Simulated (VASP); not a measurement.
# LaZnSbO: cell size against the level of theory, part 2 of 3

How close do the usual functionals, with and without dispersion, come to the cell of LaZnSbO? The start is a computed cell from the Materials Project.

VASP 6.6.1, plane waves and PAW; the level of theory is named at each step.

So far. Step 2 (Relaxation with LDA): It ends with a largest force of 0.010 eV/Å and a pressure of 0.04 GPa. The conventional cell has a = 4.160 and c = 9.263 Å.

**3. Relaxation with PBEsol**

This step: PBEsol; plane waves and PAW (La, Zn, Sb, O) (VASP 6.6.1).

PBEsol restores the gradient expansion of exchange and is tuned for the cells of solids.

File INCAR:

```
SYSTEM = LaZnSbO
PREC = Accurate
ENCUT = 560
EDIFF = 1E-06
NELM = 100
ISMEAR = -1
SIGMA = 0.05
LREAL = .FALSE.
ALGO = Normal
GGA = PS
NBANDS = 42
LASPH = .TRUE.
LORBIT = 11
LWAVE = .FALSE.
LCHARG = .FALSE.
KPAR = 8
IBRION = 2
NSW = 60
ISIF = 3
EDIFFG = -0.01
```

File POSCAR:

```
LaZnSbO
1.0
    4.2462950000      0.0000000000      0.0000000000
    0.0000000000      4.2462950000      0.0000000000
    0.0000000000      0.0000000000      9.6660950000
La Zn Sb O
2 2 2 2
Direct
    0.0000000000      0.5000000000      0.8806920000
    0.5000000000      0.0000000000      0.1193080000
    0.0000000000      0.0000000000      0.5000000000
    0.5000000000      0.5000000000      0.5000000000
    0.5000000000      0.0000000000      0.6801500000
    0.0000000000      0.5000000000      0.3198500000
    0.5000000000      0.5000000000      0.0000000000
    0.0000000000      0.0000000000      0.0000000000
```

File KPOINTS:

```
Automatic mesh
0
Gamma
5 5 3
0 0 0
```

The projector-augmented-wave data sets are La, Zn, Sb and O (PBE family, release 64).

On the command line:

```bash
$ mpirun -np 8 vasp_std
```

Output:

```text
[banner, memory and clock lines left out]
running    8 mpi-ranks, on    1 nodes
 distrk:  each k-point on    1 cores,    8 groups
 distr:  one band on    1 cores,    1 groups

 POSCAR found type information on POSCAR LaZnSbO
 POSCAR found :  4 types and       8 ions
 [... a notice as in an earlier step ...]

 [... a notice as in an earlier step ...]

 LDA part: xc-table for (Slater+PW92), standard interpolation
 POSCAR, INCAR and KPOINTS ok, starting setup
 FFT: planning ... GRIDC
 FFT: planning ... GRID_SOFT
 FFT: planning ... GRID
 WAVECAR not read
 entering main loop
       N       E                     dE             d eps       ncg     rms          rms(c)
DAV:   1     0.681921899507E+03    0.68192E+03   -0.27935E+04  1008   0.235E+03
DAV:   2     0.162342819023E+03   -0.51958E+03   -0.49045E+03  1168   0.405E+02
DAV:   3    -0.223280468366E+02   -0.18467E+03   -0.17985E+03  1432   0.221E+02
DAV:   4    -0.512407240853E+02   -0.28913E+02   -0.28010E+02  1762   0.965E+01
DAV:   5    -0.535367962638E+02   -0.22961E+01   -0.22759E+01  1752   0.283E+01    0.134E+01
DAV:   6    -0.473486216217E+02    0.61882E+01   -0.45676E+01  1784   0.484E+01    0.753E+00
DAV:   7    -0.475474302685E+02   -0.19881E+00   -0.60716E+00  1728   0.179E+01    0.407E+00
DAV:   8    -0.475012115086E+02    0.46219E-01   -0.12303E+00  1632   0.655E+00    0.150E+00
DAV:   9    -0.474609544830E+02    0.40257E-01   -0.23998E-01  1784   0.329E+00    0.562E-01
DAV:  10    -0.474656012801E+02   -0.46468E-02   -0.99516E-02  1720   0.162E+00    0.323E-01
DAV:  11    -0.474637638195E+02    0.18375E-02   -0.28048E-02  1744   0.951E-01    0.895E-02
DAV:  12    -0.474640779622E+02   -0.31414E-03   -0.31864E-03  1712   0.350E-01    0.327E-02
DAV:  13    -0.474641028907E+02   -0.24929E-04   -0.36144E-04  1760   0.149E-01    0.136E-02
DAV:  14    -0.474641102070E+02   -0.73163E-05   -0.93300E-05  1776   0.556E-02    0.102E-02
DAV:  15    -0.474641095646E+02    0.64244E-06   -0.18865E-05  1744   0.252E-02    0.265E-03
DAV:  16    -0.474641096963E+02   -0.13167E-06   -0.12895E-06   928   0.961E-03
   1 F= -.47464110E+02 E0= -.47459479E+02  d E =-.474641E+02
 curvature:   0.00 expect dE= 0.000E+00 dE for cont linesearch  0.000E+00
 trial: gam= 0.00000 g(F)=  0.668E-02 g(S)=  0.276E+00 ort = 0.000E+00 (trialstep = 0.100E+01)
 search vector abs. value=  0.282E+00
 bond charge predicted
       N       E                     dE             d eps       ncg     rms          rms(c)
DAV:   1    -0.503662072956E+02   -0.29021E+01   -0.56795E+01  1378   0.685E+01    0.123E+01
DAV:   2    -0.478448478772E+02    0.25214E+01   -0.15621E+01  1448   0.664E+01    0.441E+00
DAV:   3    -0.476087433311E+02    0.23610E+00   -0.24057E+00  1544   0.155E+01    0.208E+00
DAV:   4    -0.475108019533E+02    0.97941E-01   -0.44431E-01  1824   0.478E+00    0.883E-01
DAV:   5    -0.474978886436E+02    0.12913E-01   -0.60759E-02  1656   0.150E+00    0.391E-01
DAV:   6    -0.474962251572E+02    0.16635E-02   -0.26895E-02  1912   0.118E+00    0.202E-01
DAV:   7    -0.474961392095E+02    0.85948E-04   -0.80219E-03  1584   0.503E-01    0.862E-02
DAV:   8    -0.474961854181E+02   -0.46209E-04   -0.16015E-03  1776   0.290E-01    0.544E-02
DAV:   9    -0.474962977711E+02   -0.11235E-03   -0.62414E-04  1904   0.168E-01    0.341E-02
DAV:  10    -0.474962914378E+02    0.63333E-05   -0.34703E-04  1880   0.110E-01    0.203E-02
DAV:  11    -0.474963047460E+02   -0.13308E-04   -0.77123E-05  1808   0.474E-02    0.113E-02
DAV:  12    -0.474963104115E+02   -0.56655E-05   -0.41364E-05  1960   0.299E-02    0.615E-03
DAV:  13    -0.474963118528E+02   -0.14413E-05   -0.28069E-05  1744   0.268E-02    0.353E-03
DAV:  14    -0.474963115154E+02    0.33736E-06   -0.62670E-06  1528   0.173E-02
   2 F= -.47496312E+02 E0= -.47491962E+02  d E =-.322018E-01
[...]
3 F= -.47546711E+02 E0= -.47542253E+02  d E =-.826015E-01
[...]
4 F= -.47557512E+02 E0= -.47553051E+02  d E =-.108007E-01
[...]
5 F= -.47563179E+02 E0= -.47558750E+02  d E =-.164683E-01
[...]
6 F= -.47564454E+02 E0= -.47560049E+02  d E =-.127443E-02
[...]
7 F= -.47565293E+02 E0= -.47560930E+02  d E =-.211342E-02
 curvature:  -1.75 expect dE=-0.490E-04 dE for cont linesearch -0.186E-06
 ZBRENT: interpolating
 opt :   3.1608  next Energy=   -47.565293 (dE=-0.211E-02)
 bond charge predicted
       N       E                     dE             d eps       ncg     rms          rms(c)
DAV:   1    -0.475652955791E+02   -0.27080E-05   -0.29444E-04  1504   0.171E-01    0.141E-02
DAV:   2    -0.475652946228E+02    0.95635E-06   -0.23212E-05  1680   0.447E-02    0.799E-03
DAV:   3    -0.475652934626E+02    0.11602E-05   -0.13776E-06   888   0.146E-02    0.293E-03
DAV:   4    -0.475652934411E+02    0.21493E-07   -0.11080E-06   800   0.973E-03
   8 F= -.47565293E+02 E0= -.47560929E+02  d E =-.211395E-02
 curvature:  -1.73 expect dE=-0.660E-04 dE for cont linesearch -0.480E-06
 trial: gam= 0.01547 g(F)=  0.120E-04 g(S)=  0.262E-04 ort = 0.202E-04 (trialstep = 0.157E+01)
 search vector abs. value=  0.392E-04
 reached required accuracy - stopping structural energy minimisation
```

Wall time 3.9 min (8 MPI ranks of AMD EPYC 7R43, shared host); peak memory 3.3 GiB.

Parts of OUTCAR (step 3):

```text
 Found     12 irreducible k-points:

   NELECT =      68.0000    total number of electrons

 E-fermi :   7.2096

 k-point     1 :       0.0000    0.0000    0.0000
  band No.  band energies     occupation
    ...
     31       5.1108      2.00000
     32       6.4937      2.00000
     33       7.0802      1.86018
     34       7.2101      0.99445
     35       7.2101      0.99445
     36       8.3701      0.00000
     37       8.8902      0.00000
     38       9.2010      0.00000
     39       9.2392      0.00000
     40       9.4120      0.00000
    ...

 k-point     2 :       0.2000    0.0000    0.0000
  band No.  band energies     occupation
    ...
     30       3.9075      2.00000
     31       5.3684      2.00000
     32       5.6456      2.00000
     33       6.1567      2.00000
     34       7.1326      1.64660
     35       7.9536      0.00000
     36       8.9501      0.00000
     37       9.1744      0.00000
     38       9.3838      0.00000
     39       9.4185      0.00000
    ...

  Total       -0.0141536     -0.0141536     -0.0628324      0.0000000      0.0000000      0.0000000
  in kB       -0.1374352     -0.1374352     -0.6101174      0.0000000      0.0000000      0.0000000
  external PRESSURE =      -0.2949959 kB  Pullay stress =       0.0000000 kB

  energy-cutoff  :      560.00
  volume of cell :      165.00
      direct lattice vectors                 reciprocal lattice vectors
     4.193944281  0.000000000  0.000000000     0.238439029  0.000000000 -0.000000000
     0.000000000  4.193944281  0.000000000     0.000000000  0.238439029  0.000000000
     0.000000000  0.000000000  9.380706918    -0.000000000  0.000000000  0.106601774

 POSITION                                       TOTAL-FORCE (eV/Angst)
 -----------------------------------------------------------------------------------
      0.00000      2.09697      8.23535         0.000000      0.000000      0.006993
      2.09697      0.00000      1.14535        -0.000000      0.000000     -0.006993
      0.00000      0.00000      4.69035         0.000000      0.000000      0.000000
      2.09697      2.09697      4.69035        -0.000000      0.000000      0.000000
      2.09697      0.00000      6.39960        -0.000000      0.000000     -0.008684
      0.00000      2.09697      2.98111         0.000000     -0.000000      0.008684
      2.09697      2.09697      0.00000         0.000000     -0.000000      0.000000
      0.00000      0.00000      0.00000        -0.000000      0.000000      0.000000
 -----------------------------------------------------------------------------------
    total drift:                                0.000000      0.000000     -0.000000

  FREE ENERGIE OF THE ION-ELECTRON SYSTEM (eV)
  ---------------------------------------------------
  free  energy   TOTEN  =       -47.5652934411 eV

  energy  without entropy=      -47.5565650840  energy(sigma->0) =      -47.56092926

 total charge
# of ion       s       p       d       f       tot
--------------------------------------------------
    1        2.033   5.655   0.657   0.241   8.586
    2        2.033   5.655   0.657   0.241   8.586
    3        0.562   0.448   9.748   0.000  10.758
    4        0.562   0.448   9.748   0.000  10.758
    5        1.128   1.393   0.022   0.000   2.543
    6        1.128   1.393   0.022   0.000   2.543
    7        1.562   3.434   0.000   0.000   4.995
    8        1.562   3.434   0.000   0.000   4.995
--------------------------------------------------
tot         10.570  21.858  20.855   0.481  53.764

[... 9 parts as in an earlier step ...]

[... 5 further parts left out ...]
```

CONTCAR:

```
LaZnSbO
   1.00000000000000
     4.1939442807944607    0.0000000000000000    0.0000000000000000
     0.0000000000000000    4.1939442807944607    0.0000000000000000
     0.0000000000000000    0.0000000000000000    9.3807069181765375
  La              Zn              Sb              O
     2     2     2     2
Direct
     0.0000000000000000    0.5000000000000000    0.8779032664823566
     0.5000000000000000    0.0000000000000000    0.1220967335176435
     0.0000000000000000    0.0000000000000000    0.5000000000000000
     0.5000000000000000    0.5000000000000000    0.5000000000000000
     0.5000000000000000    0.0000000000000000    0.6822087161447172
     0.0000000000000000    0.5000000000000000    0.3177912838552829
     0.5000000000000000    0.5000000000000000    0.0000000000000000
     0.0000000000000000    0.0000000000000000    0.0000000000000000
```

The PAW data sets were made with PBE, which is usual practice but a small mismatch for other functionals.

The steps of the relaxation:

```
step  energy less that of the first step (eV)  largest force (eV/Å)  pressure (GPa)  volume (Å³)
   1                                   0.0000                0.2119           -3.59       174.29
   2                                  -0.0322                0.8147            2.99       162.27
   3                                  -0.0826                0.3428           -0.13       167.37
   4                                  -0.0934                0.1798           -0.08       166.47
   5                                  -0.0991                0.0868            0.01       165.21
   6                                  -0.1003                0.0509           -0.03       165.13
   7                                  -0.1012                0.0105           -0.02       164.99
   8                                  -0.1012                0.0087           -0.03       165.00
```

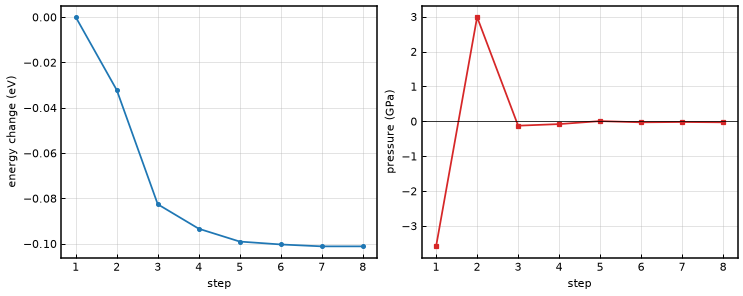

Energy and pressure along the relaxation.

```
conventional cell, symmetrised  before  after  change
                         a (Å)   4.246  4.194  -1.2 %
                         b (Å)   4.246  4.194  -1.2 %
                         c (Å)   9.666  9.381  -3.0 %
              volume (Å³/atom)   21.79  20.62  -5.3 %
```

The atoms that moved most (Å, as changes of fractional coordinates times the final cell):

```
atom     dx     dy      dz  length
 La1  0.000  0.000  -0.026   0.026
 La2  0.000  0.000   0.026   0.026
 Sb6  0.000  0.000  -0.019   0.019
 Sb5  0.000  0.000   0.019   0.019
```

Final coordinates:

```xyz
8
Lattice="4.1939 0.0000 0.0000 0.0000 4.1939 0.0000 0.0000 0.0000 9.3807" Properties=species:S:1:pos:R:3 pbc="T T T"
La    0.0000    2.0970    8.2354
La    2.0970    0.0000    1.1454
Zn    0.0000    0.0000    4.6904
Zn    2.0970    2.0970    4.6904
Sb    2.0970    0.0000    6.3996
Sb    0.0000    2.0970    2.9811
O     2.0970    2.0970    0.0000
O     0.0000    0.0000    0.0000
```

Numbers from this step:

```yaml
free_energy_toten: -47.57 eV
energy_at_zero_smearing: -47.56 eV
fermi_energy: 7.210 eV
pressure: -0.02950 GPa
scf_cycles_over_all_ionic_steps: 78
```

It ends at 20.62 Å³/atom, -5.3 % from the start, with -0.03 GPa left. The conventional cell has a = 4.194 and c = 9.381 Å.

**4. Relaxation with r2SCAN**

This step: r2SCAN; plane waves and PAW (La, Zn, Sb, O) (VASP 6.6.1).

r2SCAN adds the kinetic-energy density, costs more than a GGA and is run with LASPH.

Changes to INCAR since step 3:

```diff
@@ -9,5 +9,5 @@
 ALGO = Normal
-GGA = PS
+METAGGA = R2SCAN
+LASPH = .TRUE.
 NBANDS = 42
-LASPH = .TRUE.
 LORBIT = 11
```

POSCAR is that of step 3.

KPOINTS is that of step 3.

On the command line:

```bash
$ mpirun -np 8 vasp_std
```

Output:

```text
[banner, memory and clock lines left out]
running    8 mpi-ranks, on    1 nodes
[...]
[... a notice as in an earlier step ...]

 [... a notice as in an earlier step ...]

 LDA part: xc-table for (None), standard interpolation
 POSCAR, INCAR and KPOINTS ok, starting setup
[...]
entering main loop
       N       E                     dE             d eps       ncg     rms          rms(c)
DAV:   1     0.597339775437E+03    0.59734E+03   -0.28812E+04  1008   0.241E+03
DAV:   2     0.507286356143E+02   -0.54661E+03   -0.51811E+03  1154   0.425E+02
DAV:   3    -0.145268309737E+03   -0.19600E+03   -0.19180E+03  1496   0.237E+02
DAV:   4    -0.175025676193E+03   -0.29757E+02   -0.28834E+02  1772   0.103E+02
[...]
DAV:  17    -0.156265328957E+03   -0.34074E-05   -0.40716E-05  1880   0.306E-02    0.965E-03
DAV:  18    -0.156265324371E+03    0.45870E-05   -0.18022E-05  1552   0.213E-02    0.162E-03
DAV:  19    -0.156265325231E+03   -0.86051E-06   -0.16193E-06  1024   0.101E-02
   1 F= -.15626533E+03 E0= -.15626420E+03  d E =-.156265E+03
[... from here on, the cycles between the ionic steps are left out ...]
   2 F= -.15627314E+03 E0= -.15627185E+03  d E =-.781091E-02
   3 F= -.15627971E+03 E0= -.15627850E+03  d E =-.143883E-01
   4 F= -.15627970E+03 E0= -.15627850E+03  d E =-.143797E-01
   5 F= -.15628256E+03 E0= -.15628114E+03  d E =-.285672E-02
   6 F= -.15628310E+03 E0= -.15628158E+03  d E =-.339055E-02
   7 F= -.15628291E+03 E0= -.15628119E+03  d E =-.320380E-02
   8 F= -.15628317E+03 E0= -.15628160E+03  d E =-.346958E-02
[...]
reached required accuracy - stopping structural energy minimisation
```

Elapsed: 11 min, on 8 MPI ranks; peak memory 3.3 GiB; 80 min of CPU time.

OUTCAR, selected parts (step 4):

```text
  Total        0.0014152      0.0014152      0.0290169      0.0000000      0.0000000      0.0000000
  in kB        0.0132288      0.0132288      0.2712422      0.0000000      0.0000000      0.0000000
  external PRESSURE =       0.0992333 kB  Pullay stress =       0.0000000 kB

 POSITION                                       TOTAL-FORCE (eV/Angst)
 -----------------------------------------------------------------------------------
     -0.00000      2.11530      8.42554         0.000000     -0.000000     -0.004955
      2.11530      0.00000      1.15084        -0.000000      0.000000      0.004955
     -0.00000      0.00000      4.78819        -0.000000     -0.000000      0.000000
      2.11530      2.11530      4.78819        -0.000000     -0.000000      0.000000
      2.11530      0.00000      6.49594         0.000000     -0.000000     -0.003500
      4.23059      2.11530      3.08044        -0.000000      0.000000      0.003500
      2.11530      2.11530      0.00000        -0.000000     -0.000000      0.000000
     -0.00000      0.00000      0.00000        -0.000000      0.000000      0.000000
 -----------------------------------------------------------------------------------
    total drift:                                0.000000      0.000000     -0.000000

  FREE ENERGIE OF THE ION-ELECTRON SYSTEM (eV)
  ---------------------------------------------------
  free  energy   TOTEN  =      -156.2831745141 eV

  energy  without entropy=     -156.2800172927  energy(sigma->0) =     -156.28159590

[... 2 parts as in an earlier step ...]

[... 2 further parts left out ...]
[key lines of the parts left out:]
E-fermi :   6.9864
```

The gap is read on the k-mesh alone, so it is an upper bound where the band edges lie off the mesh.

Step by step:

```
step  energy less that of the first step (eV)  largest force (eV/Å)  pressure (GPa)  volume (Å³)
   1                                   0.0000                0.2606           -1.35       174.29
   2                                  -0.0078                0.2999            1.15       169.71
   3                                  -0.0144                0.1508            0.14       171.50
   4                                  -0.0144                0.1433            0.08       171.60
   5                                  -0.0172                0.0592            0.04       171.48
   6                                  -0.0178                0.0252            0.01       171.43
   7                                  -0.0176                0.0443           -0.01       171.33
   8                                  -0.0179                0.0050            0.01       171.40
```

```
conventional cell, symmetrised  before  after  change
                         a (Å)   4.246  4.231  -0.4 %
                         b (Å)   4.246  4.231  -0.4 %
                         c (Å)   9.666  9.576  -0.9 %
              volume (Å³/atom)   21.79  21.42  -1.7 %
```

The atoms that moved most (Å, as changes of fractional coordinates times the final cell):

```
atom     dx     dy      dz  length
 Sb5  0.000  0.000  -0.017   0.017
 Sb6  0.000  0.000   0.017   0.017
 La1  0.000  0.000  -0.008   0.008
 La2  0.000  0.000   0.008   0.008
```

Final coordinates:

```
La Zn Sb O
1.0
     4.23059    0.00000    0.00000
     0.00000    4.23059    0.00000
     0.00000    0.00000    9.57638
La Zn Sb O
2 2 2 2
Cartesian
  0.0000 2.1153 8.4255
  2.1153 0.0000 1.1508
  0.0000 0.0000 4.7882
  2.1153 2.1153 4.7882
  2.1153 0.0000 6.4959
  0.0000 2.1153 3.0804
  2.1153 2.1153 0.0000
  0.0000 0.0000 0.0000
```

A gap read on the k-mesh alone can miss the band edges.

It ends at 21.42 Å³/atom, -1.7 % from the start, with 0.01 GPa left. The conventional cell has a = 4.231 and c = 9.576 Å.

[end of part 2 of 3]

[Lines on the potential files, build, host, timing and source positions are cut from VASP's logs without a mark.]

[Logs are printed without paths, hosts, clocks, repeated set-up lines and the standing remarks that a program may print on its own settings, such as how far it seeks lower states.]

[Hosts, paths, dates, database ids (printed as entryN), source tags and the programs' standing remarks are cut or masked in the printed files.]

[A measured line is paired with the nearest computed mode of its activity, which favours agreement.]

[In band tables of VASP the shares of atoms and orbitals are scaled to a sum of 1 inside the atoms' spheres.]
